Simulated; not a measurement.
# Geometry relaxation, with input and output: BN (part 1 of 2)

BN (16 atoms in the cell), computed with DFT r2SCAN, scalar-relativistic, plane waves, PAW, no spin polarisation.

The structure derives from a Materials Project entry. It belongs to a series of runs on one base structure; here: all N atoms moved 0.2 A in one direction; relaxed back.

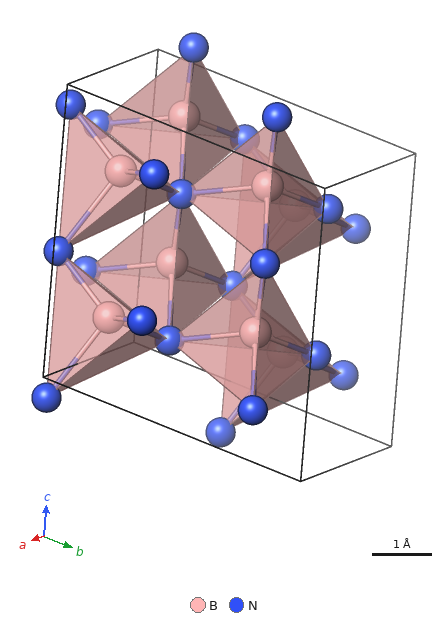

**Figure 1.** The input geometry (polyhedral view of the cell of the calculation, seen slightly off an axis; polyhedra are completed across the faces of the cell). An atom can appear more than once, as a periodic image.

Input file:
```yaml
crystal:
  lattice:
    - [1.2719832617, -2.2031396356, 4.2077449346]
    - [1.2719832617, -2.2031396356, -4.2077449346]
    - [2.5439665234, 4.4062792713, 0.0]
  atoms:
    - { symbol: B, position: [0.1788254843, 0.1777820424, 0.3559943478] }
    - { symbol: B, position: [0.6788254843, 0.6777820424, 0.3559943478] }
    - { symbol: B, position: [0.1788254843, 0.1777820424, 0.8559943478] }
    - { symbol: B, position: [0.6788254843, 0.6777820424, 0.8559943478] }
    - { symbol: B, position: [0.595492151, 0.0944487091, 0.1893276812] }
    - { symbol: B, position: [0.095492151, 0.5944487091, 0.1893276812] }
    - { symbol: B, position: [0.595492151, 0.0944487091, 0.6893276812] }
    - { symbol: B, position: [0.095492151, 0.5944487091, 0.6893276812] }
    - { symbol: "N", position: [0.967007849, 0.3430512909, 0.3106723188] }
    - { symbol: "N", position: [0.467007849, 0.8430512909, 0.3106723188] }
    - { symbol: "N", position: [0.967007849, 0.3430512909, 0.8106723188] }
    - { symbol: "N", position: [0.467007849, 0.8430512909, 0.8106723188] }
    - { symbol: "N", position: [0.3836745157, 0.2597179576, 0.1440056522] }
    - { symbol: "N", position: [0.8836745157, 0.7597179576, 0.1440056522] }
    - { symbol: "N", position: [0.3836745157, 0.2597179576, 0.6440056522] }
    - { symbol: "N", position: [0.8836745157, 0.7597179576, 0.6440056522] }
basis:
  ecutwfc: 500
kpoints:
  mp_grid: { grid: [6, 6, 6] }
hamiltonian:
  xc: r2scan
scf:
  occupations: { method: gaussian, width: 0.05 }
output:
  forces: true
  stress: true
  eigenvalues: true
relax:
  adjacent_minimum: "off"
  f_tol: 0.01
  max_steps: 80
  cell: { stress_tol: 0.1 }
```

Run as:
```bash
dft run input.yaml --threads 2 --pin off --max-ram 5120MiB --backend cpu --events-out ev --progress --plain --runs-dir out
```

Log:
```
Engine: dft, x86_64-unknown-linux-gnu
Pseudopotentials: kind: paw
Pseudopotential: B, paw, valence charge 3, recommended cutoff 500 eV (meta_gga), B.paw
Pseudopotential: N, paw, valence charge 5, recommended cutoff 500 eV (meta_gga), N.paw
Functional definition: r2SCAN
  parameter k0 = 0.174
  parameter k1 = 0.065
  parameter a1 = 4.9479
  exchange = r2scan_x(k0 = k0, k1 = k1, a1 = a1)
  correlation = r2scan_c
Crystal: 16 atoms, lattice volume = 94.333 Å³
Basis set: ecut = 500 eV, 2391 PW (Γ), exchange–correlation on 144×144×160 points (64 copies of the dense FFT grid, shifted against one another)
Bands: 48, of which v1, the nominal top of the filled ones, is band 32 counted from 1 (31 counted from 0)
Symmetry: 4 space group operations
Space group: P1 (ITA 1), of the structure as read, at distance tolerance 4.6e-5 Å
k-points: 112 of 216 (time reversal used)
Non-local potential: B, projectors of the file, l = 0: 2, l = 1: 2, l = 2: 1
Non-local potential: N, projectors of the file, l = 0: 2, l = 1: 2, l = 2: 1
PAW form: soft (Blöchl's): semilocal exchange-correlation on the pseudo side does not see the compensation charge
PAW frozen core: B, regenerated for the run's functional (the file was generated under x = pbe(κ = 0.804, μ = 0.2195149727645171), c = pbe(β = 0.06672455060314922))
PAW frozen core: N, regenerated for the run's functional (the file was generated under x = pbe(κ = 0.804, μ = 0.2195149727645171), c = pbe(β = 0.06672455060314922))
PAW one-centre angular grid: B, 302 points (default); XC on 160 Gauss nodes
PAW one-centre angular grid: N, 302 points (default); XC on 160 Gauss nodes
Initial density: superposition of atomic densities (neutral atoms: chi_scale 0, normalization atom), corrected by the library's trained network
Initial wavefunctions: pseudopotential atomic-orbital guess
Functional: x = r2scan, c = r2scan; τ floored in thin density (d = 2e-4 eV/Å³)
SCF iter   1: F=—  HF=-4346.946195 eV  |F-HF|=—  |Δ(HF+E_count)|=         —  Δρ=1.14e-2  dr2=8.63e-2  dr2_τ=2.75e0  ethr=1.77e-3  ⟨swp⟩=6.2  Hψ=25031  notcnv=0  defer=283
preconditioner: auto → Resta (q_TF=auto, 2.557 Å⁻¹)  ε∞=3.8  [insulator: Δε(μ)=4.627 eV  Ē_g=18.309 eV  σ=0.050 eV  W_gap=1.00  n_scr=18 (ndim 8)  ℏωp=30.6 eV  f_vac=0.000  D(μ)=0.00/eV (n_scr^D=0)  ε∞_Penn≈3.8]
SCF iter   2: F=—  HF=-4347.663092 eV  |F-HF|=—  |Δ(HF+E_count)|=   7.17e-1  Δρ=7.96e-3  dr2=3.47e-2  dr2_τ=9.82e-4  ethr=1.35e-4  ⟨swp⟩=3.0  Hψ=11333  notcnv=0  defer=1011
SCF iter   3: F=—  HF=-4347.663658 eV  |F-HF|=—  |Δ(HF+E_count)|=   5.66e-4  Δρ=2.45e-3  dr2=4.57e-3  dr2_τ=4.05e-4  ethr=5.42e-5  ⟨swp⟩=2.0  Hψ=8397  notcnv=0  defer=1011
SCF iter   4: F=—  HF=-4347.663044 eV  |F-HF|=—  |Δ(HF+E_count)|=   6.14e-4  Δρ=4.31e-4  dr2=1.29e-4  dr2_τ=4.06e-5  ethr=7.13e-6  ⟨swp⟩=2.0  Hψ=7620  notcnv=0  defer=1011
SCF iter   5: F=—  HF=-4347.663060 eV  |F-HF|=—  |Δ(HF+E_count)|=   1.54e-5  Δρ=1.63e-4  dr2=1.86e-5  dr2_τ=6.68e-7  ethr=2.02e-7  ⟨swp⟩=2.8  Hψ=8310  notcnv=0  defer=1011
SCF iter   6: F=—  HF=-4347.663058 eV  |F-HF|=—  |Δ(HF+E_count)|=   1.19e-6  Δρ=3.24e-5  dr2=6.19e-7  dr2_τ=1.22e-7  ethr=2.90e-8  ⟨swp⟩=2.0  Hψ=7621  notcnv=0  defer=1011
SCF iter   7: F=-4347.663059 eV  HF=-4347.663059 eV  |F-HF|=4.15e-9  |Δ(HF+E_count)|=   1.71e-7  Δρ=6.98e-6  dr2=3.22e-8  dr2_τ=2.46e-9  ethr=1.56e-10  ⟨swp⟩=12.9  Hψ=28009  notcnv=0
SCF 1 converged in 7 iterations: F = -4347.663059 eV  dr2 = 3.22e-8
  greatest PAW one-centre occupation: 0.803 electrons in one spin orbital (limit 2), on the N atom at site 15 (counted from 0), in its partial waves of l = 0
relax step   1: F+E_penalty+E_count = -4347.66305858 eV  Δ(F+E_penalty+E_count) = +0.000e0 eV  max|allowed force component| = 5.785e0 eV/Å  Δτ_max = 0.0000 Å  P = +12.810 GPa  Ω = 94.333 Å³  (7 SCF iters, dr2 threshold 1.00e-7 eV, accepted)
Crystal: 16 atoms, lattice volume = 95.817 Å³
Basis set: ecut = 500 eV, 2427 PW (Γ), exchange–correlation on 144×144×160 points (64 copies of the dense FFT grid, shifted against one another)
Initial density: handed on by an earlier stage of this run
Initial wavefunctions: those handed on with the density
iter 1 solved again at ethr=2.75e-4 eV; its pass at ethr=3.10e-3 eV (dr2=1.76e-1 eV) is discarded
SCF iter   1: F=—  HF=-4349.994509 eV  |F-HF|=—  |Δ(HF+E_count)|=         —  Δρ=1.67e-2  dr2=1.74e-1  dr2_τ=4.32e-1  ethr=2.75e-4  ⟨swp⟩=3.7  Hψ=28729  notcnv=0  defer=1
preconditioner: auto → Resta (q_TF=auto, 2.551 Å⁻¹)  ε∞=3.8  [insulator: Δε(μ)=5.199 eV  Ē_g=18.295 eV  σ=0.050 eV  W_gap=1.00  n_scr=22 (ndim 8)  ℏωp=30.3 eV  f_vac=0.000  D(μ)=0.00/eV (n_scr^D=0)  ε∞_Penn≈3.8]
SCF iter   2: F=—  HF=-4350.019368 eV  |F-HF|=—  |Δ(HF+E_count)|=   2.49e-2  Δρ=8.61e-3  dr2=4.30e-2  dr2_τ=1.56e-3  ethr=2.72e-4  ⟨swp⟩=3.1  Hψ=10504  notcnv=0  defer=8
SCF iter   3: F=—  HF=-4350.010650 eV  |F-HF|=—  |Δ(HF+E_count)|=   8.72e-3  Δρ=1.45e-3  dr2=1.05e-3  dr2_τ=3.86e-4  ethr=6.72e-5  ⟨swp⟩=2.5  Hψ=10080  notcnv=0  defer=29
SCF iter   4: F=—  HF=-4350.010963 eV  |F-HF|=—  |Δ(HF+E_count)|=   3.13e-4  Δρ=4.73e-4  dr2=7.59e-5  dr2_τ=8.09e-6  ethr=1.64e-6  ⟨swp⟩=2.0  Hψ=8514  notcnv=0  defer=29
SCF iter   5: F=—  HF=-4350.011034 eV  |F-HF|=—  |Δ(HF+E_count)|=   7.04e-5  Δρ=5.00e-5  dr2=1.70e-6  dr2_τ=2.68e-7  ethr=1.19e-7  ⟨swp⟩=2.0  Hψ=8894  notcnv=0  defer=29
SCF iter   6: F=-4350.011034 eV  HF=-4350.011034 eV  |F-HF|=1.11e-8  |Δ(HF+E_count)|=   3.50e-7  Δρ=8.97e-6  dr2=4.76e-8  dr2_τ=4.07e-9  ethr=2.50e-9  ⟨swp⟩=8.7  Hψ=24705  notcnv=0
the search or the solves at the SCF's close seem to have found levels that the self-consistency loop had missed (the run counts 1). By its estimate they hold under 1e-12 electrons; where the run keeps them, the occupations were computed again with them
SCF 2 converged in 6 iterations: F = -4350.011034 eV  dr2 = 4.76e-8
  greatest PAW one-centre occupation: 0.798 electrons in one spin orbital (limit 2), on the N atom at site 11 (counted from 0), in its partial waves of l = 0
relax step   2: F+E_penalty+E_count = -4350.01103408 eV  Δ(F+E_penalty+E_count) = -2.348e0 eV  max|allowed force component| = 3.095e0 eV/Å  Δτ_max = 0.0465 Å  P = +0.708 GPa  Ω = 95.817 Å³  energy of the carried Pulay correction = -6.996e-4 eV  (6 SCF iters, dr2 threshold 1.60e-6 eV, accepted)
Crystal: 16 atoms, lattice volume = 94.349 Å³
Basis set: ecut = 500 eV, 2385 PW (Γ), exchange–correlation on 144×144×160 points (64 copies of the dense FFT grid, shifted against one another)
iter 1 solved again at ethr=5.99e-4 eV; its pass at ethr=3.10e-3 eV (dr2=3.84e-1 eV) is discarded
SCF iter   1: F=—  HF=-4351.767008 eV  |F-HF|=—  |Δ(HF+E_count)|=         —  Δρ=2.56e-2  dr2=3.87e-1  dr2_τ=9.62e-1  ethr=5.99e-4  ⟨swp⟩=3.3  Hψ=30697  notcnv=0
preconditioner: auto → Resta (q_TF=auto, 2.557 Å⁻¹)  ε∞=3.7  [insulator: Δε(μ)=5.718 eV  Ē_g=18.735 eV  σ=0.050 eV  W_gap=1.00  n_scr=18 (ndim 8)  ℏωp=30.6 eV  f_vac=0.000  D(μ)=0.00/eV (n_scr^D=0)  ε∞_Penn≈3.7]
SCF iter   2: F=—  HF=-4351.774556 eV  |F-HF|=—  |Δ(HF+E_count)|=   7.55e-3  Δρ=1.43e-2  dr2=1.17e-1  dr2_τ=2.04e-3  ethr=5.99e-4  ⟨swp⟩=3.5  Hψ=9965  notcnv=0  defer=57
SCF iter   3: F=—  HF=-4351.741425 eV  |F-HF|=—  |Δ(HF+E_count)|=   3.31e-2  Δρ=1.40e-3  dr2=7.64e-4  dr2_τ=1.22e-4  ethr=1.83e-4  ⟨swp⟩=3.4  Hψ=10225  notcnv=0  defer=67
SCF iter   4: F=—  HF=-4351.741865 eV  |F-HF|=—  |Δ(HF+E_count)|=   4.40e-4  Δρ=4.17e-4  dr2=9.80e-5  dr2_τ=2.21e-5  ethr=1.19e-6  ⟨swp⟩=2.0  Hψ=8575  notcnv=0  defer=67
SCF iter   5: F=—  HF=-4351.741869 eV  |F-HF|=—  |Δ(HF+E_count)|=   3.79e-6  Δρ=9.25e-5  dr2=5.76e-6  dr2_τ=1.63e-6  ethr=1.53e-7  ⟨swp⟩=2.0  Hψ=8789  notcnv=0  defer=67
SCF iter   6: F=-4351.741870 eV  HF=-4351.741869 eV  |F-HF|=9.01e-8  |Δ(HF+E_count)|=   5.44e-7  Δρ=1.88e-5  dr2=2.19e-7  dr2_τ=1.37e-8  ethr=2.50e-9  ⟨swp⟩=9.4  Hψ=26520  notcnv=0
SCF 3 converged in 6 iterations: F = -4351.741870 eV  dr2 = 2.19e-7
  greatest PAW one-centre occupation: 0.797 electrons in one spin orbital (limit 2), on the N atom at site 15 (counted from 0), in its partial waves of l = 0
relax step   3: F+E_penalty+E_count = -4351.74186957 eV  Δ(F+E_penalty+E_count) = -1.731e0 eV  max|allowed force component| = 8.971e-3 eV/Å  Δτ_max = 0.0634 Å  P = -0.054 GPa  Ω = 94.349 Å³  energy of the carried Pulay correction = -7.620e-6 eV  (6 SCF iters, dr2 threshold 1.60e-6 eV, accepted)
Crystal: 16 atoms, lattice volume = 94.339 Å³
iter 1 solved again at ethr=4.10e-7 eV; its pass at ethr=3.10e-3 eV (dr2=2.63e-4 eV) is discarded
SCF iter   1: F=—  HF=-4351.744637 eV  |F-HF|=—  |Δ(HF+E_count)|=         —  Δρ=7.10e-4  dr2=2.35e-4  dr2_τ=2.84e-4  ethr=4.10e-7  ⟨swp⟩=4.0  Hψ=23053  notcnv=0  defer=2
preconditioner: auto → Resta (q_TF=auto, 2.557 Å⁻¹)  ε∞=3.7  [insulator: Δε(μ)=5.750 eV  Ē_g=18.747 eV  σ=0.050 eV  W_gap=1.00  n_scr=18 (ndim 8)  ℏωp=30.6 eV  f_vac=0.000  D(μ)=0.00/eV (n_scr^D=0)  ε∞_Penn≈3.7]
SCF iter   2: F=—  HF=-4351.744714 eV  |F-HF|=—  |Δ(HF+E_count)|=   7.69e-5  Δρ=4.12e-4  dr2=8.00e-5  dr2_τ=1.11e-6  ethr=3.68e-7  ⟨swp⟩=2.0  Hψ=8838  notcnv=0  defer=2
SCF iter   3: F=-4351.744714 eV  HF=-4351.744713 eV  |F-HF|=8.07e-7  |Δ(HF+E_count)|=   2.36e-7  Δρ=4.52e-5  dr2=5.69e-7  dr2_τ=1.07e-7  ethr=2.50e-9  ⟨swp⟩=8.8  Hψ=31345  notcnv=0
SCF 4 converged in 3 iterations: F = -4351.744714 eV  dr2 = 5.69e-7
  greatest PAW one-centre occupation: 0.797 electrons in one spin orbital (limit 2), on the N atom at site 11 (counted from 0), in its partial waves of l = 0
relax step   4: F+E_penalty+E_count = -4351.74471420 eV  Δ(F+E_penalty+E_count) = -2.845e-3 eV  max|allowed force component| = 3.161e-3 eV/Å  Δτ_max = 0.0008 Å  P = -0.017 GPa  Ω = 94.339 Å³  energy of the carried Pulay correction = -2.740e-6 eV  (3 SCF iters, dr2 threshold 1.60e-6 eV, accepted)
Crystal: 16 atoms, lattice volume = 94.335 Å³
iter 1 solved again at ethr=4.70e-9 eV; its pass at ethr=3.10e-3 eV (dr2=3.01e-6 eV) is discarded
SCF iter   1: F=—  HF=-4351.744743 eV  |F-HF|=—  |Δ(HF+E_count)|=         —  Δρ=9.11e-5  dr2=2.91e-6  dr2_τ=3.33e-6  ethr=4.70e-9  ⟨swp⟩=2.9  Hψ=19466  notcnv=0
preconditioner: auto → Resta (q_TF=auto, 2.557 Å⁻¹)  ε∞=3.7  [insulator: Δε(μ)=5.753 eV  Ē_g=18.747 eV  σ=0.050 eV  W_gap=1.00  n_scr=18 (ndim 8)  ℏωp=30.6 eV  f_vac=0.000  D(μ)=0.00/eV (n_scr^D=0)  ε∞_Penn≈3.7]
SCF iter   2: F=—  HF=-4351.744745 eV  |F-HF|=—  |Δ(HF+E_count)|=   2.36e-6  Δρ=5.23e-5  dr2=9.38e-7  dr2_τ=2.94e-8  ethr=4.55e-9  ⟨swp⟩=2.0  Hψ=8956  notcnv=0
SCF iter   3: F=-4351.744745 eV  HF=-4351.744745 eV  |F-HF|=2.36e-9  |Δ(HF+E_count)|=   1.59e-8  Δρ=3.59e-6  dr2=5.83e-9  dr2_τ=2.90e-9  ethr=1.59e-10  ⟨swp⟩=6.2  Hψ=25418  notcnv=0
SCF 5 converged in 3 iterations: F = -4351.744745 eV  dr2 = 5.83e-9
relax step   5: F+E_penalty+E_count = -4351.74474492 eV  Δ(F+E_penalty+E_count) = -3.072e-5 eV  max|allowed force component| = 2.127e-4 eV/Å  Δτ_max = 0.0001 Å  P = +0.001 GPa  Ω = 94.335 Å³  energy of the carried Pulay correction = -8.498e-7 eV  (3 SCF iters, dr2 threshold 1.02e-7 eV, accepted)
Initial wavefunctions: pseudopotential atomic-orbital guess (no wavefunctions were taken with the density)
iter 1 solved again at ethr=1.01e-8 eV; its pass at ethr=3.10e-3 eV (dr2=6.46e-6 eV) is discarded
SCF iter   1: F=—  HF=-4351.744746 eV  |F-HF|=—  |Δ(HF+E_count)|=         —  Δρ=3.68e-6  dr2=6.22e-9  dr2_τ=3.05e-9  ethr=1.01e-8  ⟨swp⟩=4.5  Hψ=42478  notcnv=0
SCF iter   2: F=—  HF=-4351.744747 eV  |F-HF|=—  |Δ(HF+E_count)|=   9.17e-7  Δρ=1.82e-6  dr2=1.03e-9  dr2_τ=1.93e-10  ethr=9.72e-12  ⟨swp⟩=2.3  Hψ=9069  notcnv=0
SCF iter   3: F=-4351.744747 eV  HF=-4351.744747 eV  |F-HF|=1.58e-10  |Δ(HF+E_count)|=  9.29e-10  Δρ=7.34e-7  dr2=1.87e-10  dr2_τ=2.89e-11  ethr=1.00e-12  ⟨swp⟩=9.0  Hψ=20204  notcnv=0
SCF 6 converged in 3 iterations: F = -4351.744747 eV  dr2 = 1.87e-10
relax step   6: F+E_penalty+E_count = -4351.74474708 eV  Δ(F+E_penalty+E_count) = -2.162e-6 eV  max|allowed force component| = 2.084e-4 eV/Å  Δτ_max = 0.0000 Å  P = -0.006 GPa  Ω = 94.335 Å³  stress off target by 8.47e-3 GPa  SCF on the basis re-selected at this cell (its energy is not comparable with the rows above)  (3 SCF iters)
```

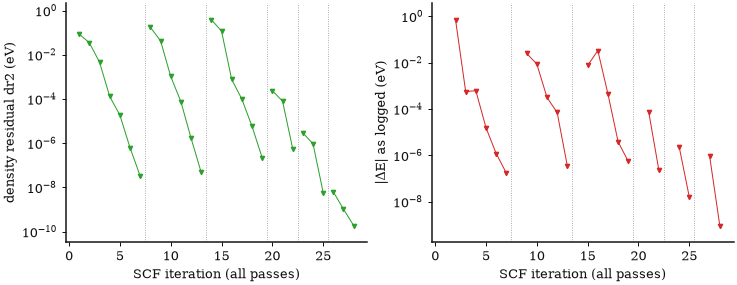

**Figure 2.** Convergence of the self-consistent field: density residual dr2 and size of the energy change against the SCF iteration. The dotted lines part the SCF passes of the relaxation: geometry steps, rejected trials and re-solves on a re-selected basis. The 6 passes take 3 to 7 iterations each, 28 in all.

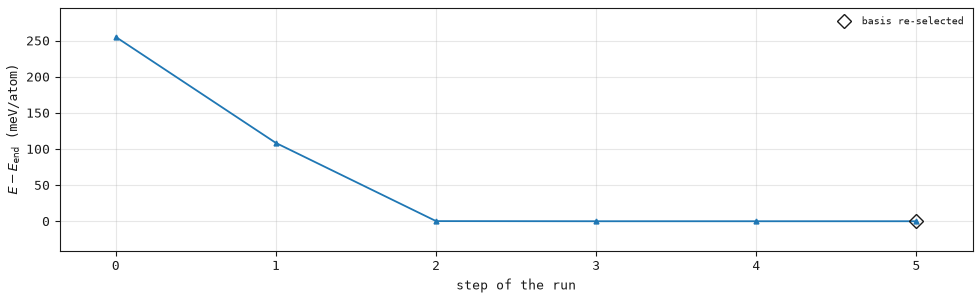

**Figure 3.** Progress of the relaxation, step by step (the first geometry is step 0 here and step 1 in the log).

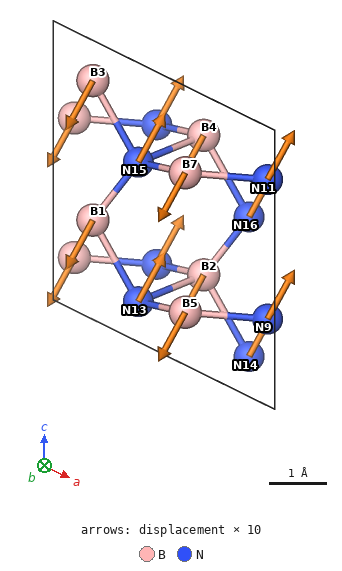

**Figure 4.** The starting structure with the displacements as orange arrows, magnified 10 times (ball-and-stick view of the cell of the calculation, along the b axis). After 4 geometry steps the energy has fallen by 255 meV per atom. Largest force component: 5.8 eV/Å at the start, 0.00021 eV/Å at the end. The pressure goes from 12.81 to −0.01 GPa. The largest moves, 0.10 Å, are those of 16 atoms (B1, B2, B3, B4 and others). By element the largest moves are B 0.10 Å, N 0.10 Å. The lattice vectors keep their values. Among the contacts that change: B1–N15 1.370 → 1.561 Å, B5–N12 1.747 → 1.561 Å, B1–N13 1.658 → 1.561 Å, B5–N9 1.471 → 1.561 Å. Among the angles that change: N11–B8–N12 119.4° → 109.2°, B7–N12–B8 119.4° → 109.2°, B4–N12–B5 100.0° → 109.8°. The space group (tolerance 0.01 Å) goes from Cm (No. 8) to P6_3mc (No. 186). A last SCF at the same geometry on a re-selected plane-wave basis shifts the energy by next to nothing (0.0 meV per atom). (Atoms are counted from 1 in the order of the input.)

Cost: a run of the r2SCAN cell relaxation behind this (16 atoms in its input) took 4.7 min of wall time on 2 threads of Arm Neoverse V2, with a peak memory of 0.86 GiB. The host was shared with other jobs. The program was a development build.
